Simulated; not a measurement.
TiAu: single-point calculation

TiAu (4 atoms in the cell), computed with DFT PBE, scalar-relativistic, plane waves, PAW, no spin polarisation.

The structure derives from a Materials Project entry. It belongs to a series of runs on one base structure; here: structure listed in a database for this formula (Pmma, No. 51). Figures and captions count atoms from 1; the log counts them from 0 in places.

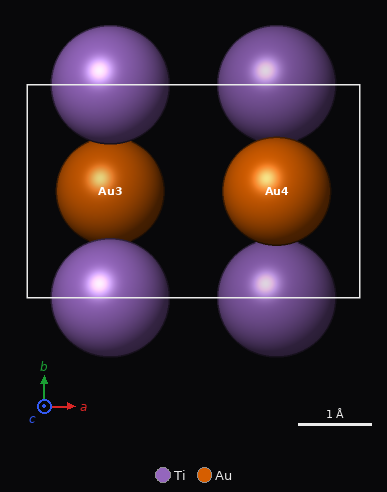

*The structure (spheres-only view of the cell of the calculation, along the c axis; atoms are numbered from 1 in the order of the input).*

### Input file
```yaml
crystal:
  lattice:
    - [4.61507137, 0.0, 0.0]
    - [0.0, 2.9551944, 0.0]
    - [0.0, 0.0, 4.947513]
  atoms:
    - { symbol: Ti, position: [0.25, 0.0, 0.82019051] }
    - { symbol: Ti, position: [0.75, 0.0, 0.17980949] }
    - { symbol: Au, position: [0.25, 0.5, 0.32411048] }
    - { symbol: Au, position: [0.75, 0.5, 0.67588952] }
basis:
  ecutwfc: 420
kpoints:
  mp_grid: { grid: [4, 6, 4] }
hamiltonian:
  xc: pbe
scf:
  occupations: { method: gaussian, width: 0.1 }
  lower_state_search: "off"
output:
  forces: true
  stress: true
  eigenvalues: true
```

Command:
```bash
dft run input.yaml --threads 1 --pin off --max-ram 2560MiB --backend cpu --events-out ev --progress --plain --runs-dir out
```

### Log
```
Engine: dft, aarch64-unknown-linux-gnu
Pseudopotentials: kind: paw
Pseudopotential: Ti, paw, valence charge 12, recommended cutoff 420 eV (normal), Ti.paw
Pseudopotential: Au, paw, valence charge 19, recommended cutoff 420 eV (normal), Au.paw
Functional definition: PBE
  parameter kappa = 0.804
  parameter beta = 0.06672455060314922
  exchange = pbe_x(kappa = kappa, mu = beta*pi^2/3)
  correlation = pbe_c(beta = beta)
Crystal: 4 atoms, lattice volume = 67.476 Å³
Basis set: ecut = 420 eV, 1311 PW (Γ), exchange–correlation on 64×40×72 points (8 copies of the dense FFT grid, shifted against one another)
Bands: 38, of which v1, the nominal top of the filled ones, is band 31 counted from 1 (30 counted from 0)
Symmetry: 8 space group operations
Space group: Pmma (ITA 51), of the structure as read, at distance tolerance 4.1e-5 Å
k-points: 36 of 96
Non-local potential: Ti, projectors of the file, l = 0: 3, l = 1: 2, l = 2: 3, l = 3: 1
Non-local potential: Au, projectors of the file, l = 0: 3, l = 1: 2, l = 2: 2, l = 3: 1
PAW form: soft (Blöchl's): semilocal exchange-correlation on the pseudo side does not see the compensation charge
PAW one-centre angular grid: Ti, 590 points (default); XC on 64 Gauss nodes
PAW one-centre angular grid: Au, 590 points (default); XC on 64 Gauss nodes
Initial density: superposition of atomic densities (neutral atoms: chi_scale 0, normalization atom), corrected by the library's trained network
Initial wavefunctions: pseudopotential atomic-orbital guess
Functional: x = pbe(κ = 0.804, μ = 0.2195149727645171), c = pbe(β = 0.06672455060314922)
SCF iter   1: F=—  HF=-31299.522030 eV  |F-HF|=—  |Δ(HF+E_count)|=         —  Δρ=6.03e-3  dr2=1.59e-2  ethr=1.77e-3  ⟨swp⟩=3.6  Hψ=4141  notcnv=0
preconditioner: auto → Kerker (q_TF=auto, 2.690 Å⁻¹)  [metal: Δε(μ)=0.028 eV  Ē_g=5.577 eV  σ=0.100 eV  W_gap=0.15  n_scr=20 (ndim 8)  ℏωp=24.8 eV  f_vac=0.000  D(μ)=8.86/eV (n_scr^D=136)]
SCF iter   2: F=—  HF=-31299.521918 eV  |F-HF|=—  |Δ(HF+E_count)|=   1.12e-4  Δρ=3.23e-3  dr2=5.12e-3  ethr=2.57e-5  ⟨swp⟩=2.1  Hψ=1995  notcnv=0
SCF iter   3: F=—  HF=-31299.521505 eV  |F-HF|=—  |Δ(HF+E_count)|=   4.13e-4  Δρ=7.29e-4  dr2=5.03e-4  ethr=8.25e-6  ⟨swp⟩=2.2  Hψ=1813  notcnv=0
SCF iter   4: F=—  HF=-31299.521438 eV  |F-HF|=—  |Δ(HF+E_count)|=   6.64e-5  Δρ=2.60e-4  dr2=5.07e-5  ethr=8.11e-7  ⟨swp⟩=2.1  Hψ=1813  notcnv=0
SCF iter   5: F=—  HF=-31299.521469 eV  |F-HF|=—  |Δ(HF+E_count)|=   3.10e-5  Δρ=7.61e-5  dr2=5.59e-6  ethr=8.18e-8  ⟨swp⟩=2.4  Hψ=1848  notcnv=0
SCF iter   6: F=—  HF=-31299.521468 eV  |F-HF|=—  |Δ(HF+E_count)|=   9.14e-7  Δρ=2.19e-5  dr2=2.68e-7  ethr=9.01e-9  ⟨swp⟩=2.0  Hψ=1814  notcnv=0
SCF iter   7: F=-31299.521468 eV  HF=-31299.521468 eV  |F-HF|=1.89e-9  |Δ(HF+E_count)|=   1.38e-8  Δρ=4.66e-6  dr2=1.28e-8  ethr=1.61e-10  ⟨swp⟩=7.0  Hψ=4800  notcnv=0
SCF 1 converged in 7 iterations: F = -31299.521468 eV  dr2 = 1.28e-8
  greatest PAW one-centre occupation: 1.000 electrons in one spin orbital (limit 2), on the Au atom at site 3 (counted from 0), in its partial waves of l = 0
SCF converged after 7 iterations
Free energy (F): -31299.521468 eV
Harris-Foulkes:  -31299.521468 eV  (|F-HF|=1.89e-9)
Internal energy: -31299.477128 eV  (E = F + TS)
E sigma→0 (E₀):  -31299.499298 eV
Entropy (-TS):   -0.044340 eV (-11.085 meV/atom)
Fermi energy:    17.679314 eV
--- Per-component energies (eV) ---
  E_band       = -774.504001
  E_kinetic    = 1751.524962
  E_local      = -5302.948044  (includes V_loc(G=0)·N_el)
  E_nonlocal   = 157.679267
  E_hartree    = 2237.940132
  E_xc         = -653.493511
  E_vxc        = -797.851404  (∫ρ·V_xc dr)
  E_paw        = -21504.287318  (= ΣΔE_a)
  E_vpaw       = -1058.788749  (= ΣTr[D̂ρ^β])
  E_aug_tail   = 0.003122  (compensation charges beyond the density's cutoff)
  E_ewald      = -7985.895738
  E_smearing   = -0.044340  (= −TS)
  E_closure    = -0.000000  (closes the sum)
  Σ components = -31299.521468   (vs F -31299.521468, Δ=0.00e0)
--- Forces (eV/Å), atoms counted from 1 ---
  atom   1  Ti     0.00000000     0.00000000    -0.28476120
  atom   2  Ti     0.00000000     0.00000000     0.28476120
  atom   3  Au     0.00000000     0.00000000    -0.18914426
  atom   4  Au     0.00000000     0.00000000     0.18914426
  max |Σ_I F_I| component: 2.78e-17 eV/Å
--- Stress (GPa, compression-positive) ---
        2.024918       0.000000       0.000000
        0.000000      -1.917216       0.000000
        0.000000       0.000000       1.556391
  P = ⅓ Tr σ = 0.5547 GPa (5.547 kbar)
--- Band table (eV; the first three rows and the last of 36) ---
  k-point 0: bands = ["-88.6039", "-88.6000", "-40.0510", "-40.0243", "-39.9895", "-39.9824", "-39.9409", "-39.9318", "-39.4777", "-39.4361", "-15.8235", "-15.8214", "-15.7089", "-15.6129", "-15.5323", "-15.5008", "8.9154", "11.1513", "11.2584", "11.4174", "11.5420", "13.0773", "13.2005", "13.2557", "13.6840", "13.8121", "13.8822", "14.8550", "16.4350", "17.3361", "17.4380", "17.7047", "17.7197", "19.4012", "19.6244", "19.6932", "19.9755", "20.1298"]
  k-point 1: bands = ["-88.6039", "-88.6000", "-40.0507", "-40.0250", "-39.9957", "-39.9827", "-39.9409", "-39.9319", "-39.4709", "-39.4355", "-15.8214", "-15.8196", "-15.7172", "-15.6149", "-15.5326", "-15.5012", "9.3249", "11.1580", "11.3892", "11.5387", "11.7205", "13.0097", "13.1233", "13.3757", "13.4886", "13.7341", "13.8303", "14.0434", "16.4316", "17.1777", "17.3219", "17.5737", "17.6202", "19.3475", "19.4402", "19.5842", "19.6395", "20.1680"]
  k-point 2: bands = ["-88.6039", "-88.6000", "-40.0505", "-40.0251", "-40.0022", "-39.9829", "-39.9408", "-39.9320", "-39.4638", "-39.4354", "-15.8187", "-15.8177", "-15.7260", "-15.6170", "-15.5328", "-15.5015", "9.9887", "10.9494", "11.5261", "11.7754", "11.9816", "12.4997", "13.0905", "13.1772", "13.5187", "13.5241", "13.7704", "13.7706", "16.4023", "17.1026", "17.2303", "17.4347", "17.5352", "18.6467", "19.1785", "19.3416", "19.5491", "20.2013"]
  k-point 35: bands = ["-88.5993", "-88.5993", "-40.0340", "-40.0340", "-40.0220", "-40.0220", "-39.9739", "-39.9739", "-39.4246", "-39.4246", "-15.8152", "-15.8152", "-15.8059", "-15.8059", "-15.6131", "-15.6131", "11.1478", "11.1478", "11.5518", "11.5518", "12.4272", "12.4272", "12.5603", "12.5603", "14.3114", "14.3114", "16.3008", "16.3008", "17.6152", "17.6152", "17.7084", "17.7084", "18.3830", "18.3830", "19.6895", "19.6895", "19.9106", "19.9106"]
```

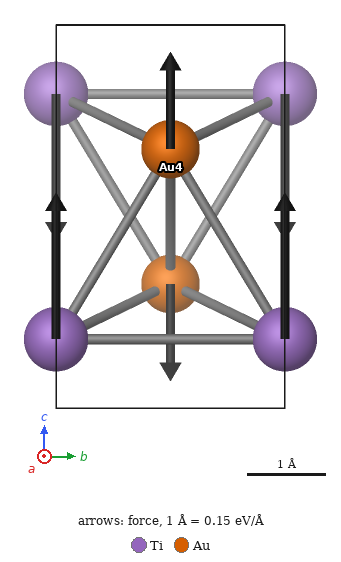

*Forces on the atoms as black arrows (ball-and-stick view of the cell of the calculation, along the a axis; atoms are numbered from 1 in the order of the input).*

The largest act on Ti1, Ti2 (0.28 eV/Å); Au3, Au4 (0.19 eV/Å). The geometry is not a stationary point of this energy.

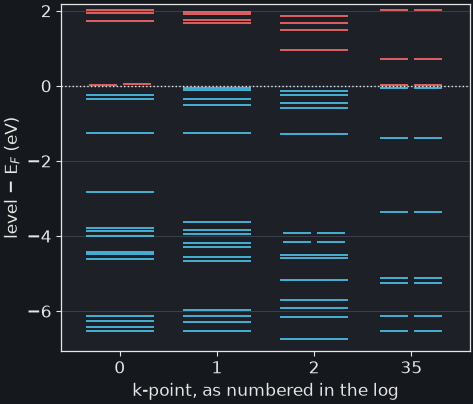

*Kohn–Sham levels near the Fermi level (dotted) at the few k-points that the log prints; levels within 0.02 eV of each other stand side by side.*

The system is metallic on the full mesh.

### Key numbers

| quantity | value |
| --- | --- |
| outcome | converged |
| space group (tolerance 0.01 Å) | Pmma (51) |
| electrons treated | 62 |
| free energy | −31299.5215 eV |
| Fermi energy | 17.679 eV |
| gap on the k-point mesh | none (metallic) |
| pressure | 0.55 GPa |
| largest force (length of the vector) | 0.285 eV/Å |
| hardware | 1 thread of Arm Neoverse V1, 24 GiB of memory available, shared host |
| wall time | 4.8 s |
| peak memory | 0.36 GiB |

Spin–orbit coupling is left out, which matters for Au.
